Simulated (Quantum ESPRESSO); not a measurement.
# BN (P6_3/mmc): potentials for phonons

Wanted: the same phonon run on BN (P6_3/mmc) at several levels.

Main program and level: Quantum ESPRESSO 7.5; DFT LDA, scalar-relativistic, plane waves, PseudoDojo norm-conserving pseudopotentials.

The database entry behind the starting cell differs from later determinations by our own check (about 0.3 % short, minor phase), so it need not match the best structure at ambient conditions.

### 1. Set-up

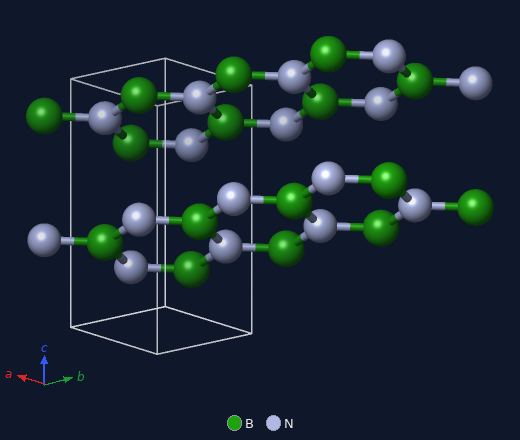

The starting structure, seen from a free direction (boron green, nitrogen light blue). 2×4×1 cells are drawn.

### 2. A first look

A cheap run with smearing and empty bands tells whether the crystal has a gap, which decides between fixed occupations and smearing later on.

The input, probe.in:

```
&control
   calculation = 'scf'
   prefix = 'x'
   outdir = './tmp'
   pseudo_dir = './pseudo'
   tprnfor = .true.
   tstress = .true.
   verbosity = 'high'
/
&system
   ibrav = 4
   celldm(1) = 4.72098939
   celldm(3) = 2.65614993
   nat = 4
   ntyp = 2
   ecutwfc = 72.0
   occupations = 'smearing'
   smearing = 'gaussian'
   degauss = 0.01
/
&electrons
   conv_thr = 1.0d-07
   mixing_beta = 0.7
   electron_maxstep = 100
/
ATOMIC_SPECIES
 B      10.8100  B.upf
 N      14.0070  N.upf
ATOMIC_POSITIONS crystal
 B      0.333333333   0.666666667   0.250000000
 B      0.666666667   0.333333333   0.750000000
 N      0.333333333   0.666666667   0.750000000
 N      0.666666667   0.333333333   0.250000000
K_POINTS automatic
 9 9 4 0 0 0
```

Started as:

```console
> OMP_NUM_THREADS=1 mpirun -n 4 pw.x -nk 4 -in probe.in > probe.out
```

Log:

```text
[banners, grids, parts of the stress and lines that vanish by symmetry left out]
Program PWSCF v.7.5
     bravais-lattice index     =            4
     lattice parameter (alat)  =       4.7210  a.u.
[...]
kinetic-energy cutoff     =      72.0000  Ry
     charge density cutoff     =     288.0000  Ry
     scf convergence threshold =      1.0E-07
[...]
Exchange-correlation= SLA  PW   NOGX NOGC
                           (   1   4   0   0   0   0   0)
[...]
24 Sym. Ops., with inversion, found (12 have fractional translation)
[...]
(     0          1          0      )
                  (     0          0          1      )
[...]
(  0.0000000  1.0000000  0.0000000 )
                  (  0.0000000  0.0000000  1.0000000 )
[...]
(     0         -1          0      )       (  0.0000000 )
[...]
(  0.0000000  0.0000000  1.0000000 )
[...]
number of k points=    36  Gaussian smearing, width (Ry)=  0.0100
[...]
c_bands:  1 eigenvalues not converged
     c_bands:  2 eigenvalues not converged
[...]
End of self-consistent calculation
[...]
the Fermi energy is     6.8405 ev
!    total energy              =     -53.68448829 Ry
[...]
convergence has been achieved in   9 iterations
[...]
atom    1 type  1   force =     0.00000000   -0.00000000   -0.00000000
     atom    2 type  1   force =     0.00000000    0.00000000    0.00000000
     atom    3 type  2   force =     0.00000000    0.00000000    0.00000000
     atom    4 type  2   force =    -0.00000000    0.00000000    0.00000000
[...]
Total force =     0.000000     Total SCF correction =     0.000000
[...]
total   stress  (Ry/bohr**3)                   (kbar)     P=      -35.53
[...]
XML data file, charge density, pseudopotentials, collected wavefunctions

   JOB DONE.
```

Elapsed: 4.6 s, on 4 MPI ranks of Arm Neoverse V2, shared host; 18 s of CPU time.

Read from the output:

| Item | Value |
| --- | --- |
| volume per atom | 8.967 Å³ |
| pressure | -3.553 GPa |
| gap on the k-mesh | 4.258 eV |

A gap of 4.3 eV opens on this mesh, so the crystal is taken as an insulator; the start stands at -3.6 GPa.

### 3. Relaxing the cell and atoms

Frequencies change by per cents with a per cent of volume, so the structure is first brought to rest at this level of theory.

The input, relax.in:

```
&control
   calculation = 'vc-relax'
   prefix = 'x'
   outdir = './tmp'
   pseudo_dir = './pseudo'
   tprnfor = .true.
   tstress = .true.
   forc_conv_thr = 2.0d-05
   etot_conv_thr = 1.0d-07
   nstep = 40
/
&system
   ibrav = 4
   celldm(1) = 4.72098939
   celldm(3) = 2.65614993
   nat = 4
   ntyp = 2
   ecutwfc = 72.0
   occupations = 'fixed'
   nbnd = 10
/
&electrons
   conv_thr = 1.0d-11
   mixing_beta = 0.7
   electron_maxstep = 100
/
&ions
/
&cell
   press_conv_thr = 0.2
/
ATOMIC_SPECIES
 B      10.8100  B.upf
 N      14.0070  N.upf
ATOMIC_POSITIONS crystal
 B      0.333333333   0.666666667   0.250000000
 B      0.666666667   0.333333333   0.750000000
 N      0.333333333   0.666666667   0.750000000
 N      0.666666667   0.333333333   0.250000000
K_POINTS automatic
 9 9 4 0 0 0
```

Started as:

```console
> OMP_NUM_THREADS=1 mpirun -n 4 pw.x -nk 4 -in relax.in > relax.out
```

Log:

```text
[banners, grids, parts of the stress and lines that vanish by symmetry left out]
[banner, memory and clock lines left out]
Program PWSCF v.7.5

[...]
kinetic-energy cutoff     =      72.0000  Ry
     charge density cutoff     =     288.0000  Ry
     scf convergence threshold =      1.0E-11
[...]
energy convergence thresh.=      1.0E-07
     force convergence thresh. =      2.0E-05
     press convergence thresh. =      2.0E-01
     Exchange-correlation= SLA  PW   NOGX NOGC
                           (   1   4   0   0   0   0   0)
[...]
24 Sym. Ops., with inversion, found (12 have fractional translation)
[...]
number of k points=    36
[...]
End of self-consistent calculation
[...]
highest occupied, lowest unoccupied level (ev):     4.4935    8.7507
!    total energy              =     -53.68448833 Ry
[...]
convergence has been achieved in  18 iterations
[...]
atom    1 type  1   force =     0.00000000   -0.00000000    0.00000000
     atom    2 type  1   force =    -0.00000000    0.00000000   -0.00000000
     atom    3 type  2   force =     0.00000000    0.00000000    0.00000000
     atom    4 type  2   force =     0.00000000    0.00000000   -0.00000000
     Total force =     0.000000     Total SCF correction =     0.000000
[...]
total   stress  (Ry/bohr**3)                   (kbar)     P=      -35.82
[...]
number of bfgs steps    =   0
[...]
CELL_PARAMETERS (alat=  4.72098939)
[...]
ATOMIC_POSITIONS (crystal)
B                0.3333333330        0.6666666670        0.2500000000
B                0.6666666670        0.3333333330        0.7500000000
N                0.3333333330        0.6666666670        0.7500000000
N                0.6666666670        0.3333333330        0.2500000000
[...]
New effective cutoffs (rho, wfc):  292.15   73.17
[...]
End of self-consistent calculation
[...]
highest occupied, lowest unoccupied level (ev):     4.6600    8.9571
!    total energy              =     -53.68459337 Ry
[...]
convergence has been achieved in  10 iterations
[...]
atom    1 type  1   force =     0.00000000   -0.00000000   -0.00000000
     atom    2 type  1   force =    -0.00000000   -0.00000000    0.00000000
     atom    3 type  2   force =    -0.00000000   -0.00000000   -0.00000000
     atom    4 type  2   force =    -0.00000000   -0.00000000    0.00000000
     Total force =     0.000000     Total SCF correction =     0.000000
[...]
total   stress  (Ry/bohr**3)                   (kbar)     P=       25.69
[...]
number of bfgs steps    =   1
[...]
CELL_PARAMETERS (alat=  4.72098939)
[...]
ATOMIC_POSITIONS (crystal)
[...]
New effective cutoffs (rho, wfc):  290.25   72.62
[...]
End of self-consistent calculation
[...]
highest occupied, lowest unoccupied level (ev):     4.6037    8.8800
!    total energy              =     -53.68488390 Ry
[...]
convergence has been achieved in  10 iterations
[...]
atom    1 type  1   force =     0.00000000    0.00000000   -0.00000000
     atom    2 type  1   force =     0.00000000    0.00000000    0.00000000
     atom    3 type  2   force =    -0.00000000    0.00000000   -0.00000000
     atom    4 type  2   force =     0.00000000    0.00000000    0.00000000
     Total force =     0.000000     Total SCF correction =     0.000000
[...]
number of bfgs steps    =   6
[...]
highest occupied, lowest unoccupied level (ev):     4.8229    9.0757
!    total energy              =     -53.68513198 Ry
[...]
convergence has been achieved in   9 iterations
[...]
Total force =     0.000000     Total SCF correction =     0.000000
[...]
total   stress  (Ry/bohr**3)                   (kbar)     P=       -2.08
[...]
number of bfgs steps    =   7
[...]
highest occupied, lowest unoccupied level (ev):     4.9375    9.1811
!    total energy              =     -53.68516092 Ry
[...]
convergence has been achieved in   9 iterations
[...]
Total force =     0.000000     Total SCF correction =     0.000000
[...]
total   stress  (Ry/bohr**3)                   (kbar)     P=        0.03
[...]
number of bfgs steps    =   8
[...]
New effective cutoffs (rho, wfc):  306.01   76.89
[...]
highest occupied, lowest unoccupied level (ev):     4.9302    9.1743
!    total energy              =     -53.68516105 Ry
[...]
convergence has been achieved in   6 iterations
[...]
Total force =     0.000000     Total SCF correction =     0.000000
[...]
total   stress  (Ry/bohr**3)                   (kbar)     P=       -0.03
[...]
number of bfgs steps    =   9
[...]
small trust_radius: resetting bfgs history
[...]
CELL_PARAMETERS (alat=  4.72098939)
[...]
ATOMIC_POSITIONS (crystal)
[...]
New effective cutoffs (rho, wfc):  306.01   76.89
[...]
End of self-consistent calculation
[...]
highest occupied, lowest unoccupied level (ev):     4.9303    9.1745
!    total energy              =     -53.68516105 Ry
[...]
convergence has been achieved in   5 iterations
[...]
atom    1 type  1   force =    -0.00000000   -0.00000000   -0.00000000
     atom    2 type  1   force =     0.00000000    0.00000000    0.00000000
     atom    3 type  2   force =     0.00000000    0.00000000    0.00000000
     atom    4 type  2   force =     0.00000000    0.00000000    0.00000000
     Total force =     0.000000     Total SCF correction =     0.000000
[...]
total   stress  (Ry/bohr**3)                   (kbar)     P=        0.02
[...]
bfgs converged in  11 scf cycles and  10 bfgs steps
[...]
End of BFGS Geometry Optimization
     Final enthalpy           =     -53.6851610525 Ry
     File ./tmp/x.bfgs deleted, as requested
[...]
CELL_PARAMETERS (alat=  4.72098939)
[...]
ATOMIC_POSITIONS (crystal)
[...]
N                0.3333333330        0.6666666670        0.7500000000
N                0.6666666670        0.3333333330        0.2500000000
[...]
Final scf calculation at the relaxed structure.
[...]
kinetic-energy cutoff     =      72.0000  Ry
     charge density cutoff     =     288.0000  Ry
     scf convergence threshold =      1.0E-13
[...]
press convergence thresh. =      2.0E-01
     Exchange-correlation= SLA  PW   NOGX NOGC
                           (   1   4   0   0   0   0   0)
[...]
24 Sym. Ops., with inversion, found (12 have fractional translation)
[...]
number of k points=    36
[...]
c_bands:  1 eigenvalues not converged
     c_bands:  1 eigenvalues not converged
[...]
End of self-consistent calculation
[...]
highest occupied, lowest unoccupied level (ev):     4.9304    9.1749
!    total energy              =     -53.68481365 Ry
[...]
convergence has been achieved in  14 iterations
[...]
atom    1 type  1   force =     0.00000000    0.00000000    0.00000000
     atom    2 type  1   force =     0.00000000   -0.00000000   -0.00000000
     atom    3 type  2   force =     0.00000000    0.00000000    0.00000000
     atom    4 type  2   force =     0.00000000    0.00000000   -0.00000000
     Total force =     0.000000     Total SCF correction =     0.000000
[...]
total   stress  (Ry/bohr**3)                   (kbar)     P=       -2.36
[...]
XML data file, charge density, pseudopotentials, collected wavefunctions
```

Wall time 35 s (4 MPI ranks); 2.3 min of CPU time.

The steps of the relaxation:

| step | energy less that of the first step (eV) | largest force (eV/Å) | pressure (GPa) | volume (Å³) |
| --- | --- | --- | --- | --- |
| 1 | 0.0000 | 0.0000 | -3.58 | 35.87 |
| 2 | -0.0014 | 0.0000 | 2.57 | 35.21 |
| 3 | -0.0054 | 0.0000 | -0.31 | 35.44 |
| 4 | -0.0059 | 0.0000 | -0.43 | 35.38 |
| 5 | -0.0064 | 0.0000 | -0.46 | 35.31 |
| 6 | -0.0070 | 0.0000 | -0.43 | 35.19 |
| 7 | -0.0079 | 0.0000 | -0.35 | 35.01 |
| 8 | -0.0088 | 0.0000 | -0.21 | 34.73 |
| 9 | -0.0092 | 0.0000 | 0.00 | 34.37 |
| 10 | -0.0092 | 0.0000 | 0.00 | 34.39 |
| 11 | -0.0092 | 0.0000 | 0.00 | 34.39 |
| 12 | -0.0044 | 0.0000 | -0.24 | 34.39 |

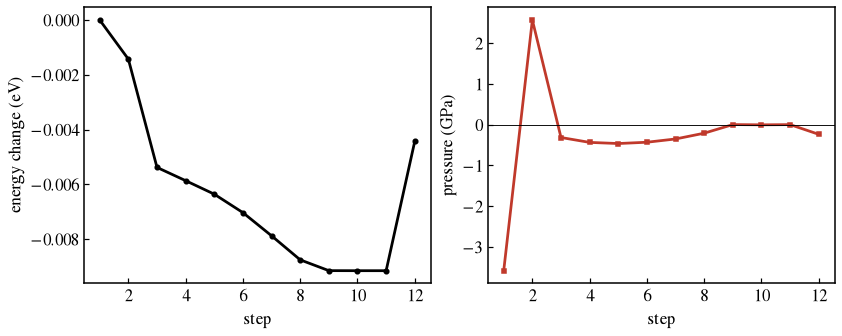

Energy and pressure along the relaxation.

| conventional cell, symmetrised | before | after | change |
| --- | --- | --- | --- |
| a (Å) | 2.498 | 2.488 | -0.4 % |
| b (Å) | 2.498 | 2.488 | -0.4 % |
| c (Å) | 6.636 | 6.415 | -3.3 % |
| volume (Å³/atom) | 8.97 | 8.60 | -4.1 % |

The relaxed structure:

```xyz
4
Lattice="2.4879 0.0000 0.0000 -1.2440 2.1546 0.0000 0.0000 0.0000 6.4154" Properties=species:S:1:pos:R:3 pbc="T T T"
B     0.0000    1.4364    1.6038
B     1.2440    0.7182    4.8115
N     0.0000    1.4364    4.8115
N     1.2440    0.7182    1.6038
```

The last row of the table of steps is pw.x's closing run on a basis chosen anew for the final cell, so its energy can jump.

Numbers from this step:

```yaml
volume_per_atom: 8.597 Å³
pressure: -0.236 GPa
gap_on_the_k_mesh: 4.244 eV
```

The volume changes by -4.1 % from the cell with which this run began.

### 4. Relaxing the cell and atoms

A variable-cell run keeps the plane waves of its start, so its end shows a stress on a fresh basis; a second run from that cell removes it.

relax.in: that of step 3 with these lines changed.

```diff
@@ -13,4 +13,4 @@
    ibrav = 4
-   celldm(1) = 4.72098939
-   celldm(3) = 2.65614993
+   celldm(1) = 4.70148655
+   celldm(3) = 2.57860268
    nat = 4
```

Log:

```text
[banners, grids, parts of the stress and lines that vanish by symmetry left out]
[banner, memory and clock lines left out]
Program PWSCF v.7.5

[...]
kinetic-energy cutoff     =      72.0000  Ry
     charge density cutoff     =     288.0000  Ry
     scf convergence threshold =      1.0E-11
[...]
energy convergence thresh.=      1.0E-07
     force convergence thresh. =      2.0E-05
     press convergence thresh. =      2.0E-01
     Exchange-correlation= SLA  PW   NOGX NOGC
                           (   1   4   0   0   0   0   0)
[...]
24 Sym. Ops., with inversion, found (12 have fractional translation)
[...]
number of k points=    36
[...]
End of self-consistent calculation
[...]
highest occupied, lowest unoccupied level (ev):     4.9304    9.1749
!    total energy              =     -53.68481365 Ry
[...]
Exchange-correlation= SLA  PW   NOGX NOGC
                           (   1   4   0   0   0   0   0)
[...]
24 Sym. Ops., with inversion, found (12 have fractional translation)
[...]
number of k points=    36
[...]
c_bands:  2 eigenvalues not converged
[...]
End of self-consistent calculation
[...]
highest occupied, lowest unoccupied level (ev):     5.0164    9.2551
!    total energy              =     -53.68475671 Ry
[...]
convergence has been achieved in  14 iterations
[...]
atom    1 type  1   force =     0.00000000    0.00000000    0.00000000
     atom    2 type  1   force =    -0.00000000   -0.00000000   -0.00000000
     atom    3 type  2   force =    -0.00000000   -0.00000000   -0.00000000
     atom    4 type  2   force =    -0.00000000   -0.00000000    0.00000000
     Total force =     0.000000     Total SCF correction =     0.000000
[...]
total   stress  (Ry/bohr**3)                   (kbar)     P=       -0.53
[...]
XML data file, charge density, pseudopotentials, collected wavefunctions
```

It took 24 s on 4 MPI ranks; 97 s of CPU time.

The steps of the relaxation:

| step | energy less that of the first step (eV) | largest force (eV/Å) | pressure (GPa) | volume (Å³) |
| --- | --- | --- | --- | --- |
| 1 | 0.0000 | 0.0000 | -0.24 | 34.39 |
| 2 | 0.0000 | 0.0000 | 0.01 | 34.35 |
| 3 | -0.0001 | 0.0000 | 0.08 | 34.29 |
| 4 | -0.0002 | 0.0000 | 0.07 | 34.23 |
| 5 | -0.0003 | 0.0000 | 0.03 | 34.15 |
| 6 | -0.0003 | 0.0000 | 0.00 | 34.12 |
| 7 | -0.0003 | 0.0000 | 0.00 | 34.12 |
| 8 | 0.0008 | 0.0000 | -0.05 | 34.12 |

| conventional cell, symmetrised | before | after | change |
| --- | --- | --- | --- |
| a (Å) | 2.488 | 2.488 | -0.0 % |
| b (Å) | 2.488 | 2.488 | -0.0 % |
| c (Å) | 6.415 | 6.367 | -0.8 % |
| volume (Å³/atom) | 8.60 | 8.53 | -0.8 % |

Final coordinates:

```cif
data_structure
_symmetry_space_group_name_H-M 'P 1'
_symmetry_Int_Tables_number 1
_cell_length_a 2.4876
_cell_length_b 2.4876
_cell_length_c 6.3667
_cell_angle_alpha 90.000
_cell_angle_beta 90.000
_cell_angle_gamma 120.000
_cell_volume 34.12
loop_
_atom_site_label
_atom_site_type_symbol
_atom_site_fract_x
_atom_site_fract_y
_atom_site_fract_z
_atom_site_occupancy
B1 B 0.33333 0.66667 0.25000 1
B2 B 0.66667 0.33333 0.75000 1
N3 N 0.33333 0.66667 0.75000 1
N4 N 0.66667 0.33333 0.25000 1
```

This step gave:

| Quantity | Value |
| --- | --- |
| volume per atom | 8.530 Å³ |
| pressure | -0.05233 GPa |
| gap on the k-mesh | 4.239 eV |

The volume changes by -0.8 % from the cell with which this run began.

### 5. Self-consistent run for the response

Perturbation theory inherits every error of the wavefunctions, so the threshold is set near the limit of the arithmetic. With a gap, occupations are fixed, which also allows the response to an electric field.

The input, scf.in:

```
&control
   calculation = 'scf'
   prefix = 'x'
   outdir = './tmp'
   pseudo_dir = './pseudo'
   tprnfor = .true.
   tstress = .true.
/
&system
   ibrav = 4
   celldm(1) = 4.70097169
   celldm(3) = 2.55931677
   nat = 4
   ntyp = 2
   ecutwfc = 72.0
   occupations = 'fixed'
   nbnd = 10
/
&electrons
   conv_thr = 1.0d-12
   mixing_beta = 0.7
   electron_maxstep = 100
/
ATOMIC_SPECIES
 B      10.8100  B.upf
 N      14.0070  N.upf
ATOMIC_POSITIONS crystal
 B      0.333333333   0.666666667   0.250000000
 B      0.666666667   0.333333333   0.750000000
 N      0.333333333   0.666666667   0.750000000
 N      0.666666667   0.333333333   0.250000000
K_POINTS automatic
 9 9 4 0 0 0
```

Started as:

```console
> OMP_NUM_THREADS=1 mpirun -n 4 pw.x -nk 4 -in scf.in > scf.out
```

Log:

```text
[banners, grids, parts of the stress and lines that vanish by symmetry left out]
[banner, memory and clock lines left out]
Program PWSCF v.7.5

[...]
kinetic-energy cutoff     =      72.0000  Ry
     charge density cutoff     =     288.0000  Ry
     scf convergence threshold =      1.0E-12
[...]
Exchange-correlation= SLA  PW   NOGX NOGC
                           (   1   4   0   0   0   0   0)
[...]
24 Sym. Ops., with inversion, found (12 have fractional translation)
[...]
number of k points=    36
[...]
End of self-consistent calculation
[...]
highest occupied, lowest unoccupied level (ev):     5.0164    9.2551
!    total energy              =     -53.68475671 Ry
[...]
convergence has been achieved in  20 iterations
[...]
atom    1 type  1   force =     0.00000000    0.00000000    0.00000000
     atom    2 type  1   force =     0.00000000   -0.00000000    0.00000000
     atom    3 type  2   force =     0.00000000    0.00000000    0.00000000
     atom    4 type  2   force =    -0.00000000   -0.00000000   -0.00000000
     Total force =     0.000000     Total SCF correction =     0.000000
[...]
total   stress  (Ry/bohr**3)                   (kbar)     P=       -0.53
[...]
XML data file, charge density, pseudopotentials, collected wavefunctions
```

Wall time 6.7 s (4 MPI ranks).

The cell stands at -0.052 GPa, close enough for phonons.

(Part 1 of 3 ends here.)

[Host names and launcher messages were left out of these logs when they were recorded.]

[Logs are printed without paths, hosts, clocks, repeated set-up lines and the standing remarks that a program may print on its own settings, such as how far it seeks lower states.]

[Hosts, paths, dates, database ids (printed as entryN), source tags and the programs' standing remarks are cut or masked in the printed files.]
